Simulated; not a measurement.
# Neighbours in LuI₃, shell by shell

LuI₃ in the hexagonal space group P6₃/mmc, a = 11.111 Å and c = 3.926 Å. This is the relaxed structure, by r²SCAN.

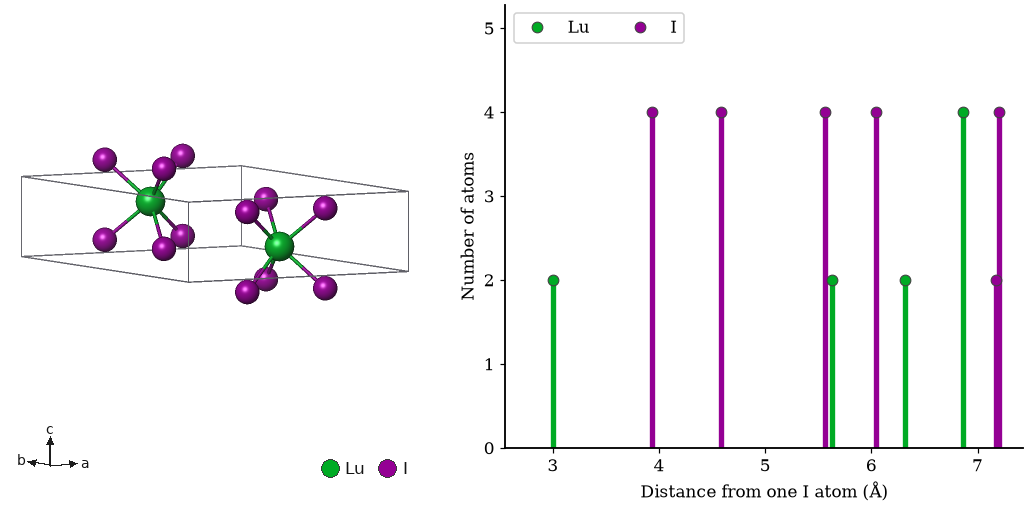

Counting outward from one I, the atoms come in shells: 2 Lu at 3.00 Å, 4 I at 3.93 Å, 4 I at 4.58 Å and 4 I at 5.56 Å. These are the distances at which a pair distribution function of the crystal peaks. The nearest other I atoms lie 3.93 Å away, 1.31 times as far as the first shell.

| distance (Å) | element | atoms |
| --- | --- | --- |
| 3.004 | Lu | 2 |
| 3.932 | I | 4 |
| 4.583 | I | 4 |
| 5.560 | I | 4 |
| 5.634 | Lu | 2 |
| 6.042 | I | 4 |
| 6.312 | Lu | 2 |
| 6.866 | Lu | 4 |
| 7.173 | I | 2 |
| 7.199 | I | 4 |

Whether LuI₃ takes this structure at room conditions isn't tested here.

The run (cell relaxation, r2SCAN, LuI3, 8 atoms, k-mesh 3×3×7, cutoff 500 eV) took 65 s on 4 threads of Arm Neoverse V1, shared host.
